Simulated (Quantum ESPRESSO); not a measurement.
# E(M) of CrB2, part 2 of 2

Aim: the energy of CrB2 as a function of the total spin moment of its primitive cell.

Quantum ESPRESSO 7.5; PBE; plane waves with GBRV 1.5 PBE potentials, no spin-orbit coupling.

So far, absolute magnetization (μB): step 2 (No moment imposed) 1.39; step 4 (moment fixed at 0.189 μB) 0.206.

## 5. Moment fixed at 0.377 μB

Contents of pw.py:

```python
from ase import Atoms
from ase.calculators.espresso import Espresso, EspressoProfile

atoms = Atoms(['Cr', 'B', 'B'],
    cell=[[2.97, 0.0, 0.0],
         [-1.485, 2.57209545, 0.0],
         [0.0, 0.0, 3.07]],
    scaled_positions=[[0.0, 0.0, 0.0],
         [0.33333333, 0.66666667, 0.5],
         [0.66666667, 0.33333333, 0.5]],
    pbc=True,
    magmoms=[0.377, 0.0, 0.0])
input_data = {
    'control': {'calculation': 'scf', 'prefix': 'pwscf', 'outdir': './tmp', 'disk_io': 'nowf', 'tprnfor': True, 'tstress': True},
    'system': {'ecutwfc': 40.0, 'ecutrho': 280.0, 'nbnd': 18, 'occupations': 'smearing', 'smearing': 'fd', 'degauss': 0.00734986, 'nspin': 2, 'tot_magnetization': 0.377},
    'electrons': {'conv_thr': 6e-09, 'electron_maxstep': 150, 'mixing_beta': 0.3},
}
atoms.calc = Espresso(
    profile=EspressoProfile(command='mpirun -n 2 pw.x -nk 2', pseudo_dir='pseudo'),
    pseudopotentials={'Cr': 'cr_pbe_v1.5.uspp.F.UPF', 'B': 'b_pbe_v1.4.uspp.F.UPF'},
    input_data=input_data,
    kpts=(10, 10, 10),
    koffset=(0, 0, 0))
energy = atoms.get_potential_energy(force_consistent=True)
print(f'free energy: {energy:.6f} eV')
print('site moments (muB):', atoms.get_magnetic_moments().round(3))
```

Command:

```sh
$ OMP_NUM_THREADS=1 python3 pw.py > pw.log
```

The log of the run:

```text
     [... lines left out ...]
free energy: -2562.688325 eV
site moments (muB): [ 0.355 -0.002 -0.002]
--- espresso.pwo ---
Program PWSCF v.7.5 starts
     [... lines left out ...]
     number of atoms/cell      =            3
     [... lines left out ...]
     number of electrons       =        20.00 (up:  10.19, down:   9.81)
     number of Kohn-Sham states=           18
     kinetic-energy cutoff     =      40.0000  Ry
     charge density cutoff     =     280.0000  Ry
     scf convergence threshold =      6.0E-09
     [... lines left out ...]
     24 Sym. Ops., with inversion, found
     [... lines left out ...]
     number of k points=    84  Fermi-Dirac smearing, width (Ry)=  0.0073
     [... lines left out ...]
     iteration # 15     ecut=    40.00 Ry     beta= 0.30
     [... lines left out ...]
     Magnetic moment per site  (integrated on atomic sphere of radius R)
     atom   1 (R=0.320)  charge= 11.8052  magn=  0.3549
     atom   2 (R=0.238)  charge=  1.3323  magn= -0.0020
     atom   3 (R=0.238)  charge=  1.3323  magn= -0.0020
     [... lines left out ...]
     the spin up/dw Fermi energies are    16.5184   16.6957 ev
!    total energy              =    -188.35413423 Ry
     estimated scf accuracy    <          3.2E-09 Ry
     smearing contrib. (-TS)   =      -0.00579357 Ry
     [... lines left out ...]
     total magnetization       =     0.38 Bohr mag/cell
     absolute magnetization    =     0.40 Bohr mag/cell
     convergence has been achieved in  15 iterations
     [... lines left out ...]
     Total force =     0.000000     Total SCF correction =     0.000000
     [... lines left out ...]
          total   stress  (Ry/bohr**3)                   (kbar)     P=      -79.77
     [... lines left out ...]
```

The job ended after 14 s (2 MPI ranks of Intel Xeon 6975P-C (Granite Rapids), shared host; peak memory 0.27 GiB; 28 s of CPU time).

Read from the output:

```
magnetization                                 : 0.377 μB
absolute magnetization                        : 0.397 μB
half the difference of the two Fermi energies : -88.7 meV
largest moment                                : 0.3549 μB
```

## 6. The curve

The runs not shown differ in the target, the start and the number of states alone. The point at 1.29 μB is the free run, entered with slope zero.

The energy over the lowest by total spin moment:

```csv
total spin moment (μB a cell),energy over the lowest (meV a cell)
0.000,70.6
0.189,64.0
0.377,49.0
0.566,32.6
0.754,19.1
0.943,8.98
1.132,2.12
1.286,0
1.320,0.109
1.509,4.92
1.697,17.5
1.886,44.1
```

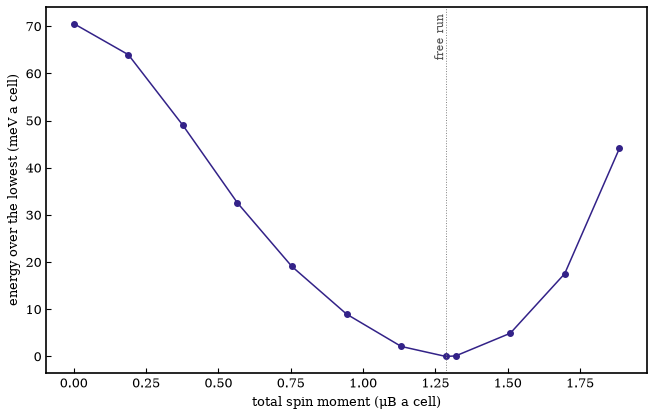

Energy over the lowest against total spin moment.

dE/dM against total spin moment:

```csv
total spin moment (μB a cell),dE/dM (meV/μB)
0.000,0.430
0.189,-64.0
0.377,-88.7
0.566,-81.5
0.754,-61.9
0.943,-45.4
1.132,-25.8
1.286,0
1.320,6.57
1.509,44.6
1.697,94.3
1.886,200
```

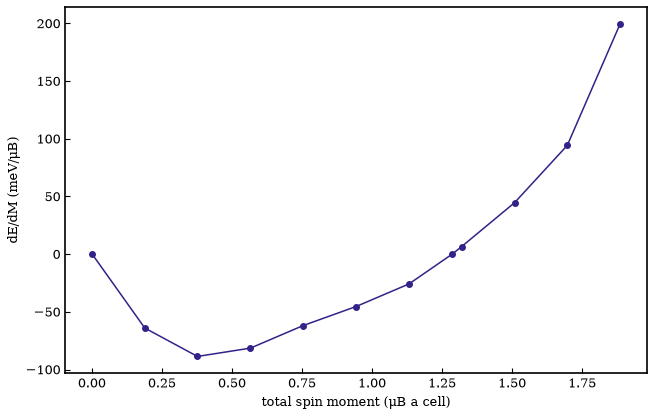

dE/dM against total spin moment.

Table of largest site moment by total spin moment:

```csv
total spin moment (μB a cell),largest site moment (μB)
0.000,6.1e-5
0.189,0.178
0.377,0.355
0.566,0.533
0.754,0.713
0.943,0.895
1.132,1.08
1.286,1.22
1.320,1.26
1.509,1.43
1.697,1.60
1.886,1.77
```

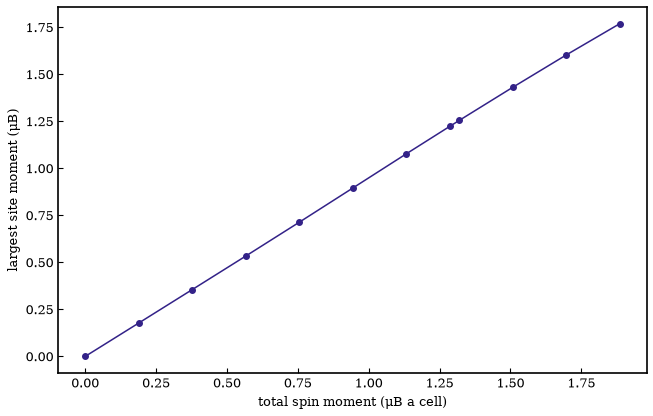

Largest site moment against total spin moment.

## 7. Summary of results

```json
{"moment of the free run": "1.29 μB a cell", "energy at zero total moment": "70.6 meV a cell over the lowest", "ΔE/ΔM² from the lowest point to 1.51 and to 1.13 μB": "99 and 89 meV/μB²"}
```

In words: At zero total moment the site moments vanish, so the 71 meV a cell is the energy of forming them. The points show one minimum alone. The cell holds one seeded atom, so opposed orders, which may lie lower, cannot form in it. Energies are free energies at an electronic temperature of 1160 K, which lowers moments and differences where the moments are itinerant.

[Logs and program files are shortened in this print: banners, set-up blocks, solver, clock and traceback lines can be left out without a mark of their own.]

[Logs are printed without paths, hosts, clocks, repeated set-up lines and the standing remarks that a program may print on its own settings, such as how far it seeks lower states.]

[Hosts, paths, dates, database ids (printed as entryN), source tags and the programs' standing remarks are cut or masked in the printed files.]

[Where a cell is said to come from a database of computed structures, the database is the Materials Project.]
